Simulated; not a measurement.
# The (100) face of hcp Y (10-atom slab): surface electronic structure, part 2 of 2

Wanted: the bands by layer, the work function or ionisation potential, and valence spectra of the (100) face of hcp Y (10-atom slab).

DFT, PBEsol, plane-wave PAW, default files, scalar-relativistic.

So far, work function, upper face (eV): step 2 (relaxation) 2.90.

**3. Layer-resolved bands, DOS and potential**

The main run: bands along the zone's path, each state's share in the top and middle regions, the DOS and the planar potential.

input.yaml reads:

```yaml
crystal:
  lattice:
    - [3.6474, 0.0, 0.0]
    - [0.0, 5.7306, 0.0]
    - [0.0, 0.0, 30.740791603]
  atoms:
    - { symbol: "Y", position: [1.0, 0.75, 0.7285965753] }
    - { symbol: "Y", position: [1.0, 0.25, 0.6675966353] }
    - { symbol: "Y", position: [0.5, 0.75, 0.6352575353] }
    - { symbol: "Y", position: [0.5, 0.25, 0.568502705] }
    - { symbol: "Y", position: [1.0, 0.75, 0.534251352] }
    - { symbol: "Y", position: [1.0, 0.25, 0.465748648] }
    - { symbol: "Y", position: [0.5, 0.75, 0.431497295] }
    - { symbol: "Y", position: [0.5, 0.25, 0.3647424647] }
    - { symbol: "Y", position: [1.0, 0.75, 0.3324033647] }
    - { symbol: "Y", position: [1.0, 0.25, 0.2714034247] }
kpoints:
  mp_grid: { grid: [10, 8, 1] }
scf:
  occupations: { method: fermi_dirac, width: 0.05 }
  n_extra_bands: 19
hamiltonian:
  xc: pbesol
  pseudopotentials: { kind: paw }
output:
  forces: true
  write_potential: true
  volumetric_format: []
  efg: { contact_densities: true }
  dos:
    projected: true
    de: 0.05
    e_range: [-30, 12]
    method: { smearing: { sigma: 0.15, scheme: gaussian } }
  eigenstates:
    kpoints:
      - [0.5, 0.0, 0.0]
      - [0.46428571, 0.0, 0.0]
      - [0.42857143, 0.0, 0.0]
      - [0.39285714, 0.0, 0.0]
      - [0.35714286, 0.0, 0.0]
      - [0.32142857, 0.0, 0.0]
      # [... 40 more points ...]
      - [0.5, 0.1, 0.0]
      - [0.5, 0.05, 0.0]
    e_range: [-8.0, 4.0]
    unfold:
      supercell_matrix: [[1, 0, 0], [0, 1, 0], [0, 0, 1]]
      layers:
        axis: 3
        edges: [0.141283, 0.348573, 0.42283, 0.57717, 0.651426, 0.858716]
```

Command:

```console
$ dft run input.yaml --threads 4 --pin off --max-ram 12288MiB --backend cpu --events-out ev --progress --plain --runs-dir out
```

Numbers of over 12 decimals in the logs are rounded to 6 here.

The program printed:

```text
[...]
Y: output.efg is read without spin–orbit coupling, which moves field gradients at and beside such atoms by some per cent and up to a factor of two; PAW files take it under magnetization.noncollinear and magnetization.spin_orbit
[...]
Crystal: 10 atoms, lattice volume = 642.538 Å³
Basis set: ecut = 420 eV, 12577 PW (Γ), exchange–correlation on 50×80×432 points (8 copies of the dense FFT grid, shifted against one another)
Bands: 74, of which v1, the nominal top of the filled ones, is band 55 counted from 1 (54 counted from 0)
Symmetry: 8 space group operations
[...]
k-points: 30 of 80
[...]
SCF iter   1: F=—  HF=-37947.199318 eV  |F-HF|=—  |Δ(HF+E_count)|=         —  Δρ=4.67e-3  dr2=4.17e0  ethr=1.77e-3  ⟨swp⟩=9.5  Hψ=9625  notcnv=0  defer=1
[...]
SCF iter   9: F=-37947.132770 eV  HF=-37947.132770 eV  |F-HF|=3.02e-8  |Δ(HF+E_count)|=   5.55e-8  Δρ=1.65e-6  dr2=5.72e-8  ethr=9.09e-11  ⟨swp⟩=17.5  Hψ=15522  notcnv=0
SCF 1 converged in 9 iterations: F = -37947.132770 eV  dr2 = 5.72e-8
[...]
NSCF: frozen V_eff on 48 k-points
[...]
SCF converged after 9 iterations
Free energy (F): -37947.132770 eV
[...]
Internal energy: -37946.951035 eV  (E = F + TS)
E sigma→0 (E₀):  -37947.041902 eV
Entropy (-TS):   -0.181735 eV (-18.174 meV/atom)
Fermi energy:    3.355061 eV
[...]
--- Forces (eV/Å), atoms counted from 1 ---
  atom   1  Y      0.00000000     0.00000000    -0.00264132
  atom   2  Y      0.00000000     0.00000000    -0.00873138
  atom   3  Y      0.00000000     0.00000000     0.01583232
  atom   4  Y      0.00000000     0.00000000    -0.19309517
  atom   5  Y      0.00000000     0.00000000    -0.09452730
  atom   6  Y      0.00000000     0.00000000     0.09452730
  atom   7  Y      0.00000000     0.00000000     0.19309517
  atom   8  Y      0.00000000     0.00000000    -0.01583232
  atom   9  Y      0.00000000     0.00000000     0.00873138
  atom  10  Y      0.00000000     0.00000000     0.00264132
  max |Σ_I F_I| component: 4.34e-18 eV/Å
--- PAW observables at the nuclei: V_zz in 10²¹ V/m², potentials from the cell's mean, atoms counted from 1 ---
  atom   1  Y  V_zz =    -5.255752   η = 0.7323   by run symmetry: allowed
            electrostatic potential = -5706.870844 V   contact ρ = 443176.443936 e/Å³
  atom   2  Y  V_zz =    +6.020346   η = 0.5774   by run symmetry: allowed
            electrostatic potential = -5707.689497 V   contact ρ = 443169.041122 e/Å³
  atom   3  Y  V_zz =    -2.937831   η = 0.3697   by run symmetry: allowed
            electrostatic potential = -5708.131227 V   contact ρ = 443168.268398 e/Å³
  atom   4  Y  V_zz =    +2.558860   η = 0.7016   by run symmetry: allowed
            electrostatic potential = -5707.858713 V   contact ρ = 443168.279169 e/Å³
  atom   5  Y  V_zz =    +2.275240   η = 0.4824   by run symmetry: allowed
            electrostatic potential = -5707.761510 V   contact ρ = 443168.536625 e/Å³
  atom   6  Y  V_zz =    +2.275240   η = 0.4824   by run symmetry: allowed
            electrostatic potential = -5707.761510 V   contact ρ = 443168.536625 e/Å³
  atom   7  Y  V_zz =    +2.558860   η = 0.7016   by run symmetry: allowed
            electrostatic potential = -5707.858713 V   contact ρ = 443168.279169 e/Å³
  atom   8  Y  V_zz =    -2.937831   η = 0.3697   by run symmetry: allowed
            electrostatic potential = -5708.131227 V   contact ρ = 443168.268398 e/Å³
  atom   9  Y  V_zz =    +6.020346   η = 0.5774   by run symmetry: allowed
            electrostatic potential = -5707.689497 V   contact ρ = 443169.041122 e/Å³
  atom  10  Y  V_zz =    -5.255752   η = 0.7323   by run symmetry: allowed
            electrostatic potential = -5706.870844 V   contact ρ = 443176.443936 e/Å³
--- Band table (eV; the first three rows and the last of 30) ---
  k-point 0: bands = [... 51 lower, 2.9268, 3.1980, 3.2220, 3.3490, 3.4383, 3.7544, 3.8223, 4.0688, ... 15 higher]
  k-point 1: bands = [... 51 lower, 2.9360, 3.1937, 3.2187, 3.2895, 3.4556, 3.6423, 3.8334, 3.9696, ... 15 higher]
  k-point 2: bands = [... 51 lower, 3.0115, 3.2512, 3.2589, 3.3388, 3.4107, 3.6129, 3.7406, 3.9576, ... 15 higher]
  k-point 29: bands = [... 51 lower, 3.0305, 3.4268, 3.4268, 3.4660, 3.4660, 3.5931, 3.5931, 3.7702, ... 15 higher]
```

Wall time 59 s (4 threads of Arm Neoverse V1, shared host); peak memory 2.3 GiB.

Reading the cycles: dr2 is the Hartree energy of the density residual (eV), the measure of convergence; HF is the Harris–Foulkes estimate of the energy, which meets the free energy F at convergence.

This step gave:

| Quantity | Value |
| --- | --- |
| free energy | -37947.1328 eV |
| energy at zero smearing | -37947.0419 eV |
| smearing term TS | 0.1817 eV |
| Fermi energy | 3.355 eV |
| zero of energy | Fermi level |
| share of occupied states in no projected shell | 0.0067 of the occupied states in the window |
| DOS at the Fermi level | 22.12 states/eV/cell |
| work function, upper face | 2.904 eV |
| work function, lower face | 2.904 eV |

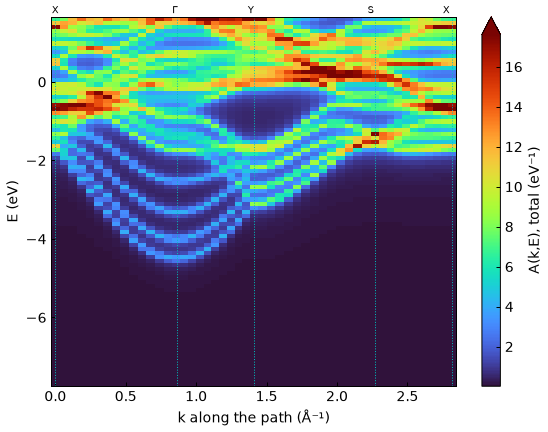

A(k,E), total over k along the path and E. Zero: Fermi level.

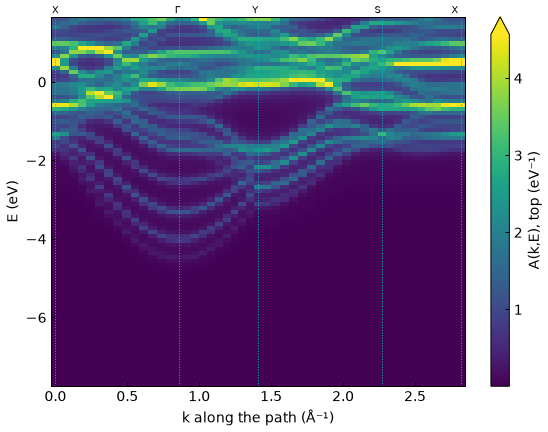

A(k,E), top over k along the path and E. Zero: Fermi level.

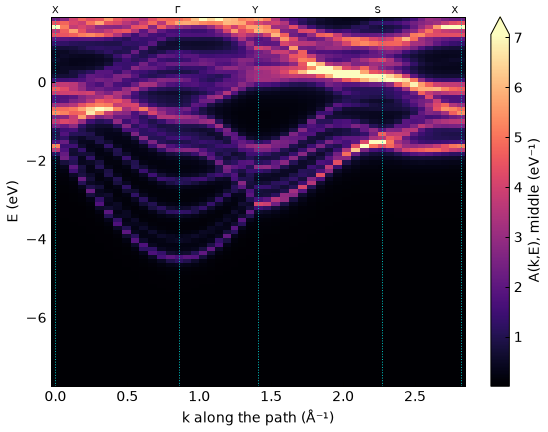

A(k,E), middle over k along the path and E. Zero: Fermi level.

Peaks of A(k,E) at the labelled points: for each region the eleven nearest the zero at most, each over 6 % of that point's highest, and the highest may be left out; weight and spread sum the levels within three half widths or 0.3 eV, so near peaks share levels. Peaks of the spectral function, the first 40 of 119 rows:

```csv
point,weight on,E (eV),A (1/eV),weight near the peak,rms spread of levels (eV)
X,total,-1.66,12.63,4,0.132
X,total,-1.36,9.588,2,0.009
X,total,-1.04,10.1,4,0.131
X,total,-0.64,19.33,7,0.075
X,total,-0.22,10.76,4,0.077
X,total,-0.12,10.48,4,0.077
X,total,0.46,11.5,4,0.063
X,total,0.54,11.14,4,0.063
X,total,0.98,9.56,3,0.102
X,total,1.2,7.637,7,0.193
X,total,1.42,17.25,6,0.107
X,top,-1.66,0.977,0.522,0.146
X,top,-1.36,2.977,0.708,0.009
X,top,-1.04,1.343,0.361,0.126
X,top,-0.6,4.6,1.357,0.058
X,top,-0.24,1.776,0.671,0.082
X,top,-0.1,1.972,0.671,0.082
X,top,0.46,5.131,1.792,0.062
X,top,0.98,3.448,0.84,0.042
X,top,1.4,1.821,0.534,0.087
X,middle,-1.66,6.111,1.566,0.05
X,middle,-1.04,4.067,1.971,0.132
X,middle,-0.76,5.837,2.764,0.161
X,middle,-0.22,5.076,1.809,0.072
X,middle,0.58,0.553,0.075,0.037
X,middle,1.2,4.352,2.654,0.133
X,middle,1.42,7.198,2.894,0.123
Γ,total,-1.42,5.837,3,0.184
Γ,total,-1.28,5.835,2,0.074
Γ,total,-0.92,8.262,3,0.098
Γ,total,-0.74,5.93,3,0.098
Γ,total,-0.42,5.562,3,0.134
Γ,total,-0.14,10.11,5,0.174
Γ,total,0,8.567,4,0.097
Γ,total,0.44,8.401,5,0.144
Γ,total,0.72,13,4,0.112
Γ,total,1.2,5.748,3,0.139
Γ,total,1.5,11.5,7,0.111
Γ,top,-1.74,1.569,0.366,0.009
Γ,top,-1.42,1.371,0.56,0.147
```

The DOS has structure finer than the step of the table below, so its rows give means over 2.5 eV, whole bins alone (the curve runs from -25.4 to 1.38 eV). Peaks (eV: height): total -23.43: 36.2, -22.52: 71.7, -0.03: 22.4; Y 4d -0.03: 19.8, 1.07: 15.9; Y 5s -3.12: 2.55, -2.12: 3.40, -1.62: 4.04; Y 5p* 0.17: 1.50, 0.68: 1.52; Y 4p -23.43: 35.8, -22.52: 70.8.

* holds the states left over by the projection beside any projected weight of its own. The DOS by E, zero at the Fermi level; means over each step; values in states/eV/cell:

```csv
E (eV),total,Y 4d,Y 5s,Y 5p*,Y 4p
-22.5,24.0,0.188,0.103,0,23.7
-20.0,0,0,0,0,0
-17.5,0,0,0,0,0
-15.0,0,0,0,0,0
-12.5,0,0,0,0,0
-10.0,0,0,0,0,0
-7.5,0,0,0,0,0
-5.0,0.269,0.00341,0.262,0.00378,0
-2.5,4.61,1.93,2.55,0.126,0
0.0,15.8,13.6,1.22,0.975,0
```

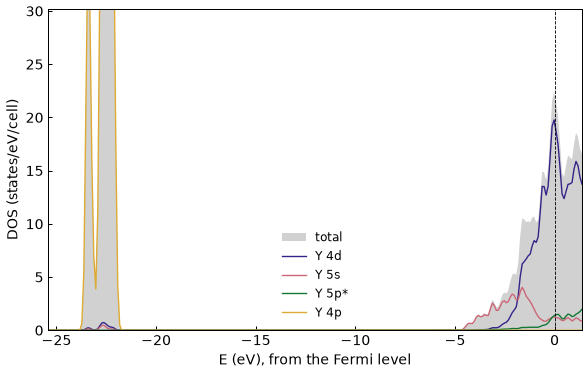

DOS against E. The peaks of deep states run off the scale.

Simulated valence spectra by photon energy, shown to 13 eV, since a deeper line would dwarf them at some energies; the 100 % can be that line's tail at the edge; this run's widths, added to any smearing of the DOS itself: Gaussian 0.3 eV, Lorentzian 0.05 eV plus 0.03 an eV of depth. Intensity against binding energy, zero at the Fermi level; values in % of the maximum within 13 eV:

```csv
binding energy (eV),21.2 eV,100 eV,1486.7 eV,5414.7 eV,9251.7 eV
0,63.4,63.8,63.4,61.0,39.5
2,15.5,28.8,27.0,75.8,83.3
4,0.394,4.81,4.52,21.7,25.6
6,0.0686,0.500,1.03,2.97,2.52
8,0.0336,0.523,1.22,3.47,2.85
10,0.0201,0.657,1.60,4.54,3.70
12,-,0.900,2.24,6.35,5.15
```

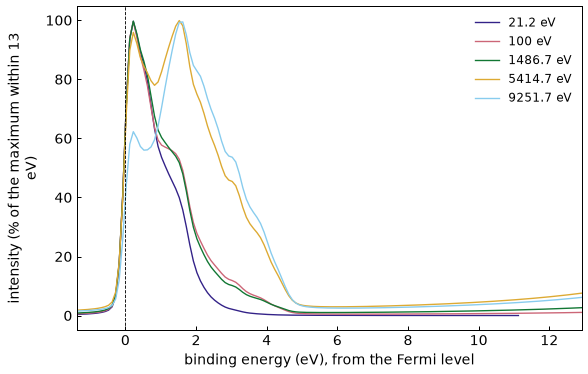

Intensity, plotted against binding energy.

Maxima picked by a test of local sharpness, so broad peaks and shoulders can be missing; peaks within 0.45 eV of a curve's cut are left out. Valence peaks, by row:

```csv
photon energy (eV),binding energy (eV),height (% of the maximum within 13 eV),main shell,its share (%)
21.2,0.2,100,Y 4d,99.75
100,22.55,423,Y 4p,99.48
100,0.2,100,Y 4d,93.5
1487,22.5,1168,Y 4p,99.81
1487,0.2,100,Y 4d,94.54
5415,22.5,3339,Y 4p,99.87
5415,1.55,100,Y 5s,69.16
5415,0.2,96.07,Y 4d,73.28
9252,22.5,2707,Y 4p,99.84
9252,1.6,100,Y 5s,85.4
9252,0.2,62.3,Y 4d,52.8
```

The planar mean, electrostatic potential oscillates, so the rows of the table below give means over windows of 3.06 Å about each position, cut where the curve ends. Its maxima inside the range that stand out by 2 % of the span (Å: eV): 9.3: -2.02, 12.2: -0.822, 15.4: -0.588, 18.5: -0.822, 21.5: -2.02. Its minima: 8.4: -6.10, 10.7: -9.62, 13.8: -9.36, 16.9: -9.36, 20.1: -9.62, 22.3: -6.10.

From the Fermi level. The planar mean, electrostatic potential by z; means over each step:

```csv
z (Å),"planar mean, electrostatic potential (eV)"
1.53,2.90
4.59,2.86
7.65,-1.64
10.71,-5.76
13.77,-5.64
16.83,-5.63
19.89,-5.70
22.95,-1.86
26.01,2.84
29.07,2.90
```

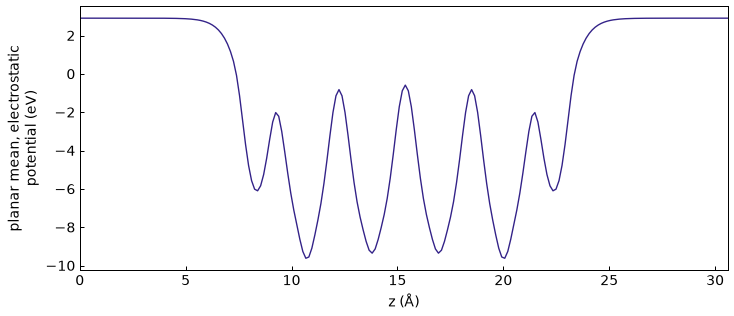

Planar mean, electrostatic potential, plotted against z.

The intensity, Y L-beta2 has structure finer than the step of the table below, so its rows give means over 2 eV, whole bins alone (the curve runs from -25.4 to 1.38 eV). Peaks (eV: height): -0.6: 100.0.

Shapes are the site's partial DOS without matrix elements, which overweights lines from ligand s bands. Intensity, Y L-beta2 against emission energy less the core level's binding energy, zero at the Fermi level; means over each step:

```csv
emission energy less the core level's binding energy (eV),"intensity, Y L-beta2 (% of the unpolarised maximum)"
-24,1.27
-22,1.79
-20,0.644
-18,0.424
-16,0.437
-14,0.533
-12,0.717
-10,1.05
-8,1.73
-6,3.47
-4,10.9
-2,54.9
0,74.2
```

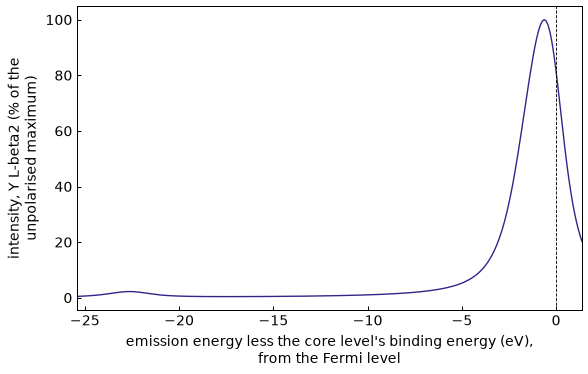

Intensity, Y L-beta2 against emission energy less the core level's binding energy.

Sums over each group's atoms; left-over states aren't shared out by site. Site centres, by row:

```csv
group,element,shell,occupied states,centre of occupied part (eV),centre up to the window's top (eV)
layer 1,Y,5s,1.085,-2.068,-1.501
layer 1,Y,4p,5.948,-23.36,-23.36
layer 1,Y,4d,1.796,-1.018,0.1032
layer 2,Y,5s,0.8884,-2.728,-2.378
layer 2,Y,4p,5.927,-22.62,-22.62
layer 2,Y,4d,2.061,-1.27,-0.3669
layer 3,Y,5s,0.8359,-3.011,-2.439
layer 3,Y,4p,5.913,-22.23,-22.23
layer 3,Y,4d,2.235,-1.381,-0.5571
middle,Y,5s,1.71,-2.953,-2.485
middle,Y,4p,11.85,-22.56,-22.56
middle,Y,4d,4.191,-1.399,-0.2953
other layers,Y,5s,4.506,-2.72,-2.235
other layers,Y,4p,29.63,-22.63,-22.63
other layers,Y,4d,10.36,-1.3,-0.2749
```

Shapes are the site's partial DOS without matrix elements, which overweights lines from ligand s bands. Emission peaks, by row:

```csv
line,energy (eV),height (%)
Y L-beta2,-0.6,100
```

Recipe: projected DOS times atomic cross section and asymmetry factor (unpolarised light, 90° from the beam), occupied states only, Fermi edge at 77 K, a Lorentzian width of 0.05 eV growing by 0.03 eV per eV of binding energy, and a resolution of 0.3 eV. Each atom is damped by exp[−depth/(λ cos θ)], θ = 30° from the normal, λ from the universal curve. Curves are cut 10 eV under the photon energy, above any shell that the free atom's threshold puts out of reach, or at the lower edge of the window: 11.2 eV at 21.2 eV, 25.4 eV at 100 eV, 25.4 eV at 1486.7 eV, 25.4 eV at 5414.7 eV and 25.4 eV at 9251.7 eV. A star in tables and legends marks shells that hold the states left over by the projection (0.7 % of the filled ones), a stand-in for orbitals that the files don't project on. Matrix elements of the solid and inelastic losses aren't modelled, nor non-dipole terms, which matter above 3 keV.

How the area divides among the shells (%):

```csv
shell,21.2 eV,100 eV,1486.7 eV,5414.7 eV,9251.7 eV
Y 5s,0.5,4.5,1.4,2.9,4.4
Y 4p,0.0,83.2,92.7,95.4,94.7
Y 4d,99.4,12.2,5.8,1.6,0.9
```

Regions along c: top from 20.0 to 26.4 Å, middle from 13.0 to 17.7 Å.

States with weight above 0.08 nearest the zero at X of the zone, within the window kept, -4.5 to 1.7 eV (levels that the program groups as degenerate share a row):

```csv
E (eV),"weight, total","weight, top","weight, middle"
-0.61,1.00,0.26,0.08
-0.57,1.00,0.36,0.20
-0.26,1.00,0.25,0.29
-0.21,1.00,0.03,0.77
-0.11,1.00,0.23,0.33
-0.07,1.00,0.16,0.42
0.45,1.00,0.49,0.00
0.45,1.00,0.48,0.00
0.55,1.00,0.41,0.04
0.59,1.00,0.41,0.03
```

States with weight above 0.08 nearest the zero at Γ of the zone, within the window kept, -4.5 to 1.7 eV (levels that the program groups as degenerate share a row):

```csv
E (eV),"weight, total","weight, top","weight, middle"
-0.72,1.00,0.07,0.46
-0.43,1.00,0.21,0.12
-0.16,1.00,0.45,0.04
-0.13,1.00,0.43,0.07
-0.01,1.00,0.30,0.32
0.08,1.00,0.14,0.42
0.40,1.00,0.29,0.10
0.47,1.00,0.18,0.40
0.71,1.00,0.14,0.39
0.72,1.00,0.43,0.03
```

States with weight above 0.08 nearest the zero at Y of the zone, within the window kept, -4.5 to 1.7 eV (levels that the program groups as degenerate share a row):

```csv
E (eV),"weight, total","weight, top","weight, middle"
-0.08,2.00,0.85,0.13
0.04,2.00,0.42,0.56
0.19,2.00,0.45,0.61
0.35,2.00,0.52,0.63
0.62,2.00,0.56,0.52
0.86,2.00,0.38,0.86
1.05,2.00,0.66,0.09
1.27,2.00,0.14,1.12
1.41,2.00,0.28,0.91
1.60,2.00,0.33,0.69
```

States with weight above 0.08 nearest the zero at S of the zone, within the window kept, -4.5 to 1.7 eV (levels that the program groups as degenerate share a row):

```csv
E (eV),"weight, total","weight, top","weight, middle"
-0.64,2.00,0.89,0.15
-0.33,2.00,0.77,0.17
0.07,2.00,0.15,1.24
0.11,2.00,0.18,0.92
0.24,2.00,0.27,0.48
0.41,2.00,0.64,0.31
0.56,2.00,0.37,0.79
0.76,2.00,0.69,0.21
0.94,2.00,0.22,1.09
1.12,2.00,0.34,0.71
```

The largest force component on a free atom is 0.016 eV/Å, so the atoms are at rest for these settings too. At the Fermi level the DOS is 22.12 states/eV a cell, and on the broadened curves Y 4d holds 88 % of the total there.

**4. Results**

```json
{
  "work function": "2.90 eV",
  "states held at the top": "-0.16 eV at Γ (45 % on each face); 0.45 eV at X (49 % on each face); 0.45 eV at X (48 % on each face); 0.55 eV at X (41 % on each face)",
  "Y 4d centre of the filled part above −10 eV, from the plotted curve, middle": "-0.95 eV",
  "Y 4d centre of the filled part above −10 eV, from the plotted curve, layer 1": "-0.70 eV",
  "Y 4d centre of the filled part above −10 eV, from the plotted curve, layer 3": "-0.89 eV"
}
```

**Reading.** The Fermi level of the (100) face of hcp Y (10-atom slab) lies 2.90 eV below the vacuum. 10 levels of weight over 0.3 between −3.0 and 1.7 eV at the labelled points keep to the outer layers (over 36 % in the top region, under 6 % in the middle), as surface states do; of these the nearest to the zero is at -0.16 eV (Γ). At 21.2 eV the valence spectrum has its highest listed peak within 10.8 eV at 0.2 eV (Y 4d). At 1486.7 eV the valence spectrum has its highest listed peak within 13 eV at 0.2 eV (Y 4d), and the deeper Y 4p line at 22.5 eV is higher still (without the spin–orbit splitting that a measurement shows). The shell named is the one with most of the intensity, cross sections included, not always the one with most states there. Small or evenly spaced maxima in the DOS and spectra can be ripples of the k-mesh or the slab's few quantum-well levels.

[Logs are printed without paths, hosts, clocks, repeated set-up lines and the standing remarks that a program may print on its own settings, such as how far it seeks lower states.]

[Hosts, paths, dates, database ids (printed as entryN), source tags and the programs' standing remarks are cut or masked in the printed files.]

[Maps of the electrostatic potential energy from the program leave out the sawtooth potential of an applied field or a dipole correction, so their vacuum need not be flat; work functions include it.]
